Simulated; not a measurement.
**BSiNH (sextet): from Hartree-Fock to the top rungs, def2-QZVPP**

How much of the correlation energy of BSiNH (sextet) does each wave-function method recover here?

The runs use an electronic-structure code, Gaussian basis; def2-QZVPP, core rule «outside noble gas», up to 7 orbitals frozen.

To be run: UHF; ROHF; CCSD(T) on UHF.

5 further runs of the same task are left out: 1 that didn't finish, 4 set aside as unsound or not needed. Runs told in other sessions of the task aren't counted.

## (1) What is computed

The geometry is a PBE0/def2-TZVP stationary point (not a proven minimum) of the parent state, kept for this charge and spin.

4 atoms, charge 0, spin multiplicity 6.

Atoms are counted from 1 here; the program's logs count them from 0.

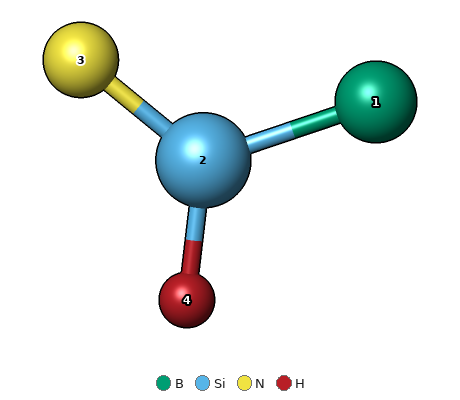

The geometry (boron teal, silicon blue, nitrogen yellow, hydrogen red); atoms are numbered from 1 in the order of the file.

As a file:

```xyz
4
BHNSi
B     0.0000   -0.5645    1.7179
Si    0.0000    0.3701    0.0409
N     0.0000   -0.4396   -1.4177
H     0.0000    1.8530    0.1336
```

In the tables R marks a restricted open-shell determinant and U an unrestricted one; energies count from the table's Hartree-Fock row.

## (2) UHF

Contents of in.yaml:

```yaml
crystal:
  periodic: [false, false, false]
  atoms:
    - {symbol: B, position_ang: [0.000000, -0.564500, 1.717940]}
    - {symbol: Si, position_ang: [0.000000, 0.370053, 0.040934]}
    - {symbol: N, position_ang: [0.000000, -0.439646, -1.417676]}
    - {symbol: H, position_ang: [0.000000, 1.852957, 0.133591]}
basis:
  gaussian: {orbitals: "def2-QZVPP.json"}
magnetization: {spin_polarized: true, initial_magnetization: 5}
hamiltonian: {xc: hf}
output: {orbitals: {seedname: orbitals}}
```

Run with:

```bash
dft run in.yaml --threads 1 --pin off --events-out ev --progress --plain --max-ram 2393MiB
```

The program printed:

```text
Functional definition: HF
  name "HF"
  cite "Fock, Z. Phys. 61, 126 (1930) doi:10.1007/BF01340294"
  parent pbe
  exchange = exact_x
  correlation = 0
949 factors; their error is unknown
mean field evaluation 1: about -10023.7106 eV, gradient 1.2e1 eV
mean field evaluation 2: about -10025.5154 eV, gradient 5.3e0 eV
mean field evaluation 4: about -10026.2531 eV, gradient 1.4e0 eV
mean field evaluation 8: about -10026.3411 eV, gradient 2.2e-1 eV
mean field evaluation 16: about -10026.3804 eV, gradient 1.2e-5 eV
mean field evaluation 32: about -10025.0780 eV, gradient 1.9e0 eV
mean field evaluation 64: about -10023.1546 eV, gradient 1.2e0 eV
mean field -10026.38044054 eV, -368.4626850651 hartree, gradient 2.7e-5 eV, S^2 8.767828; 2 other end points of the search recorded, 0 dependent functions left out
reference -10026.38044054 eV, -368.4626850651 hartree; 16, 11 occupied and 198, 203 virtual orbitals, 949 factors
Total energy: -10026.38044054 eV, -368.4626850651 hartree
```

Run time: 15 s. Hardware: 1 thread of Arm Neoverse V2, shared host; peak memory 0.5 GiB.

From the report: ⟨S²⟩ of the determinant 8.768 (pure sextet: 8.75).

## (3) ROHF

in.yaml: that of step 2 with these lines changed.

```diff
@@ -9,3 +9,3 @@
   gaussian: {orbitals: "def2-QZVPP.json"}
-magnetization: {spin_polarized: true, initial_magnetization: 5}
+magnetization: {spin_polarized: false, initial_magnetization: 5}
 hamiltonian: {xc: hf}
```

Same command.

The program printed:

```text
Functional definition: HF
  name "HF"
  cite "Fock, Z. Phys. 61, 126 (1930) doi:10.1007/BF01340294"
  parent pbe
  exchange = exact_x
  correlation = 0
949 factors; their error is unknown
mean field evaluation 1: about -10023.4283 eV, gradient 1.4e1 eV
mean field evaluation 2: about -10025.5286 eV, gradient 6.0e0 eV
mean field evaluation 4: about -10026.0768 eV, gradient 1.1e0 eV
mean field evaluation 8: about -10026.1173 eV, gradient 2.6e-1 eV
mean field evaluation 16: about -10023.4623 eV, gradient 1.4e1 eV
mean field evaluation 32: about -10024.9413 eV, gradient 1.3e0 eV
mean field evaluation 64: about -10008.7802 eV, gradient 1.2e1 eV
mean field -10026.15616151 eV, -368.4544429629 hartree, gradient 2.7e-5 eV, S^2 8.750000; 2 other end points of the search recorded, 0 dependent functions left out
reference -10026.15616151 eV, -368.4544429629 hartree; 16, 11 occupied and 198, 203 virtual orbitals, 949 factors
Total energy: -10026.15616151 eV, -368.4544429629 hartree
```

It took 13 s on 1 thread of Arm Neoverse V2, shared host; peak memory 0.49 GiB.

## (4) CCSD(T) on UHF

in.yaml: that of step 3 with these lines changed.

```diff
@@ -9,4 +9,3 @@
   gaussian: {orbitals: "def2-QZVPP.json"}
-magnetization: {spin_polarized: false, initial_magnetization: 5}
-hamiltonian: {xc: hf}
-output: {orbitals: {seedname: orbitals}}
+magnetization: {spin_polarized: true, initial_magnetization: 5}
+correlation: {method: ccsd_t, electrons: outside_noble_gas}
```

Run with:

```bash
dft run in.yaml --threads 4 --pin off --events-out ev --progress --plain --max-ram 9574MiB
```

The program printed (excerpt; [...] marks lines left out):

```text
Functional definition: HF
  name "HF"
  cite "Fock, Z. Phys. 61, 126 (1930) doi:10.1007/BF01340294"
  parent pbe
[...]
1287 factors; integrals over basis functions are off by at most 8.1e-4 eV
[...]
mean field -10026.38064401 eV, -368.4626925426 hartree, gradient 1.6e-6 eV, S^2 8.767828; 5 other end points of the search recorded, 0 dependent functions left out
determinant -10026.38064401 eV, -368.4626925426 hartree, with singles and doubles -10035.38866757 eV, -368.7937313025 hartree
determinant -10025.12827352 eV, -368.4166687760 hartree, with singles and doubles -10034.27488175 eV, -368.7528004286 hartree
determinant -10024.50491844 eV, -368.3937608990 hartree, with singles and doubles -10033.28846037 eV, -368.7165501115 hartree
determinant -10022.99165633 eV, -368.3381495423 hartree, with singles and doubles -10031.89659139 eV, -368.6653998699 hartree
7 core orbitals not correlated: weight in the atoms' cores, before any rotation towards them, 1.000 or more for the frozen orbitals, at most 0.000 for the correlated occupied ones
reference -10026.38064401 eV, -368.4626925426 hartree; 9, 4 occupied and 198, 203 virtual orbitals, 1287 factors
second order -7.77995585 eV of doubles, -0.00000000 eV of singles
cycle   1  -8.78472079 eV  change   -9.1e-1 eV  update   2.7e-2
[...]
cycle  13  -8.82715600 eV  change   -1.6e-6 eV  update   8.3e-6
perturbative correction -0.38295594 eV, -0.0140733712 hartree
Total energy: -10035.59075595 eV, -368.8011579135 hartree
```

Run time: 36 s. Hardware: 4 threads of Arm Neoverse V2, shared host; peak memory 4.6 GiB.

From the report: ⟨S²⟩ of the determinant 8.768 (pure sextet: 8.75); correlation -9.2101 eV; T1 0.024; largest double amplitude 0.03.

## (5) The ladder

No level here is safe as a reference; UCCSD(T) serves as a yardstick only. Rows without a time are mean-field rows or come out of runs for another level: lower rungs of the coupled-cluster runs, or the Hartree-Fock search.

| method | energy from the lowest ROHF (kcal/mol) | from UCCSD(T) (kcal/mol) | time |
| --- | --- | --- | --- |
| ROHF | 0.00 | +217.57 |  |
| UHF | -5.18 | +212.39 |  |
| UMP2 | -184.59 | +32.98 |  |
| UCCSD | -208.74 | +8.83 |  |
| UCCSD(T) | -217.57 | 0 | 36 s |

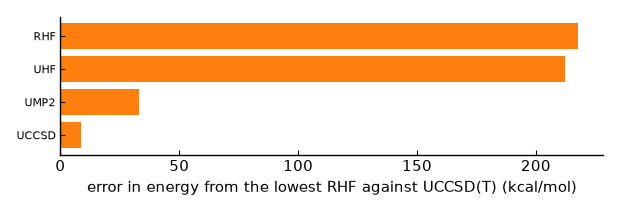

Error of each method against UCCSD(T).

## (6) Summary of results

| quantity | value |
| --- | --- |
| UCCSD(T) from the ROHF energy | -9.4346 eV |
| UMP2 from UCCSD(T) | +32.98 kcal/mol |
